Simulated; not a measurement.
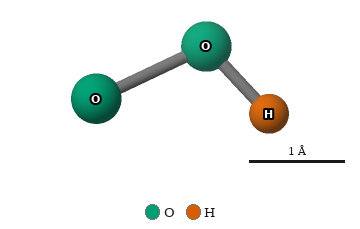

**Figure 1.** The structure as given in the input (ball-and-stick view, seen at a tilt). Bond lengths as drawn: H–O 0.98 Å and O–O 1.31 Å.

## Run report: HO2, geometry relaxation

System: HO2, multiplicity 2.
Method: UKS PBE0-D4/def2-TZVP.

Input file:
```yaml
crystal:
  periodic: [false, false, false]
  atoms:
    - {symbol: O, position_ang: [-1.029845, 0.433991, -1.391879]}
    - {symbol: O, position_ang: [-1.993801, -0.395108, -1.086534]}
    - {symbol: H, position_ang: [-2.626145, -0.349089, -1.827381]}
basis:
  gaussian: {orbitals: def2-TZVP}
magnetization: {spin_polarized: true, initial_magnetization: 1}
hamiltonian: {xc: pbe0, dispersion: d4}
relax: {f_tol: 0.005, max_steps: 200}
```

Run on 4 threads of Oxide Virtual Turin-like, 27 GiB of memory available, shared host.

Command:
```bash
dft run in.yaml --threads 4 --pin off --events-out ev --progress --plain --max-ram 9574MiB
```

Output:
```
Functional definition: PBE0
  name "PBE0"
  cite "Adamo & Barone, J. Chem. Phys. 110, 6158 (1999) doi:10.1063/1.478522"
  cite "Perdew, Burke & Ernzerhof, Phys. Rev. Lett. 77, 3865 (1996) doi:10.1103/PhysRevLett.77.3865"
  parent pbe
  parameter a = 0.25
  parameter kappa = 0.804
  parameter beta = 0.06672455060314922
  exchange = (1 - a)*pbe_x(kappa = kappa, mu = beta*pi^2/3) + a*exact_x
  correlation = pbe_c(beta = beta)
346 factors; their error is unknown
mean field evaluation 1: about -4102.7793 eV, gradient 1.8e1 eV
mean field evaluation 2: about -4102.9287 eV, gradient 1.7e1 eV
mean field evaluation 4: about -4103.9028 eV, gradient 2.7e0 eV
mean field evaluation 8: about -4103.9269 eV, gradient 3.8e-2 eV
mean field evaluation 16: about -4103.9363 eV, gradient 3.1e-5 eV
mean field -4103.93627905 eV, -150.8168765072 hartree, gradient 3.1e-5 eV, S^2 0.754107; 1 other end points of the search recorded, 0 dependent functions left out
the calculation of the forces begins
reference -4103.93629312 eV, -150.8168770243 hartree; 9, 8 occupied and 59, 60 virtual orbitals, 346 factors
relax step   1: F+E_penalty+E_count = -4103.94625929 eV  Δ(F+E_penalty+E_count) = +0.000e0 eV  max|allowed force component| = 4.994e-2 eV/Å  Δτ_max = 0.0000 Å  (42 SCF iters, accepted)
these checks for a lower state are left out or cut short: starts, cluster_reference, orbital_swaps, neighbouring_geometries, increment
346 factors; their error is unknown
mean field -4103.93632117 eV, -150.8168780550 hartree, gradient 2.2e-5 eV, S^2 0.754109; 0 other end points of the search recorded, 0 dependent functions left out
the calculation of the forces begins
reference -4103.93633524 eV, -150.8168785719 hartree; 9, 8 occupied and 59, 60 virtual orbitals, 346 factors
relax step   2: F+E_penalty+E_count = -4103.94630121 eV  Δ(F+E_penalty+E_count) = -4.193e-5 eV  max|allowed force component| = 1.650e-2 eV/Å  Δτ_max = 0.0008 Å  (37 SCF iters, accepted)
these checks for a lower state are left out or cut short: starts, cluster_reference, orbital_swaps, neighbouring_geometries, increment
346 factors; their error is unknown
mean field evaluation 32: about -4103.9260 eV, gradient 7.5e-5 eV
mean field -4103.93632609 eV, -150.8168782357 hartree, gradient 2.2e-5 eV, S^2 0.754110; 0 other end points of the search recorded, 0 dependent functions left out
the calculation of the forces begins
reference -4103.93634015 eV, -150.8168787526 hartree; 9, 8 occupied and 59, 60 virtual orbitals, 346 factors
relax step   3: F+E_penalty+E_count = -4103.94630605 eV  Δ(F+E_penalty+E_count) = -4.837e-6 eV  max|allowed force component| = 6.875e-4 eV/Å  Δτ_max = 0.0004 Å  (39 SCF iters, accepted)
346 factors; their error is unknown
mean field evaluation 64: about -4103.3096 eV, gradient 6.7e0 eV
```

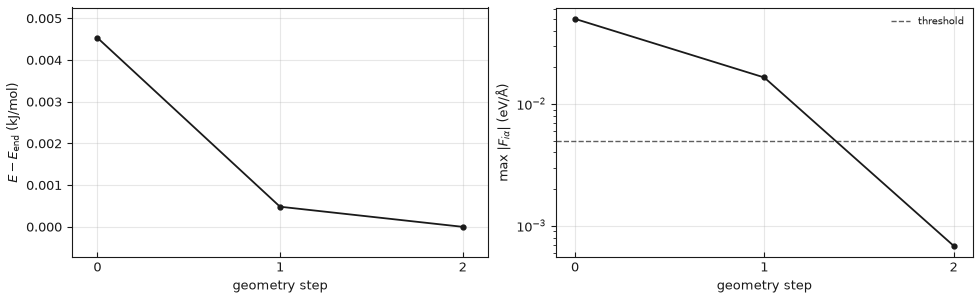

**Figure 2.** Progress of the relaxation, step by step (the first geometry is step 0 here and step 1 in the log). After 2 geometry steps the energy has fallen by next to nothing (0.0 kJ/mol). Largest force component: 0.05 eV/Å at the start, 0.00069 eV/Å at the end. No atom moves by more than 0.005 Å after the best rigid fit.

```
mean field -4103.93632609 eV, -150.8168782357 hartree, gradient 2.2e-5 eV, S^2 0.754110; 2 other end points of the search recorded, 0 dependent functions left out
the calculation of the forces begins
reference -4103.93634015 eV, -150.8168787526 hartree; 9, 8 occupied and 59, 60 virtual orbitals, 346 factors
Total energy: -4103.94632012 eV, -150.8172455096 hartree
Atom 0 at    -1.028838     0.434476    -1.391590 Å, force     0.000332     0.000453    -0.000372 eV/Å
Atom 1 at    -1.994112    -0.395064    -1.086933 Å, force    -0.000634    -0.000687     0.000428 eV/Å
Atom 2 at    -2.626841    -0.349618    -1.827271 Å, force     0.000302     0.000234    -0.000055 eV/Å
Dipole moment:    -0.394117    -0.108182    -0.243384 e Å
```

Trajectory as extended XYZ (Å, eV, eV/Å), 3 frames, from step=1 to step=3:
```
3
Properties=species:S:1:pos:R:3:forces:R:3 step=1 energy=-4103.94626
O    -1.0298    0.4340   -1.3919    0.0499   0.0353  -0.0037
O    -1.9938   -0.3951   -1.0865   -0.0444  -0.0242  -0.0083
H    -2.6261   -0.3491   -1.8274   -0.0056  -0.0112   0.0120
3
Properties=species:S:1:pos:R:3:forces:R:3 step=2 energy=-4103.94630
O    -1.0292    0.4343   -1.3917    0.0165   0.0120  -0.0018
O    -1.9940   -0.3951   -1.0868   -0.0147  -0.0089  -0.0013
H    -2.6266   -0.3495   -1.8273   -0.0018  -0.0031   0.0031
3
Properties=species:S:1:pos:R:3:forces:R:3 step=3 energy=-4103.94631
O    -1.0288    0.4345   -1.3916    0.0003   0.0005  -0.0004
O    -1.9941   -0.3951   -1.0869   -0.0006  -0.0007   0.0004
H    -2.6268   -0.3496   -1.8273    0.0003   0.0002  -0.0001
```

Key numbers:

| quantity | value |
| --- | --- |
| outcome | converged |
| total energy | −4103.9463 eV |
| mean-field energy | −4103.9363 eV |
| dispersion energy | −0.0100 eV |
| ⟨S²⟩ | 0.754 |
| SCF solution under orbital rotations | stable |
| largest force (length of the vector) at the end | 0.001 eV/Å |
| dipole moment | 2.28 D |
| wall time | 3 s (CPU time 8 s) |
| peak memory | 0.4 GiB |
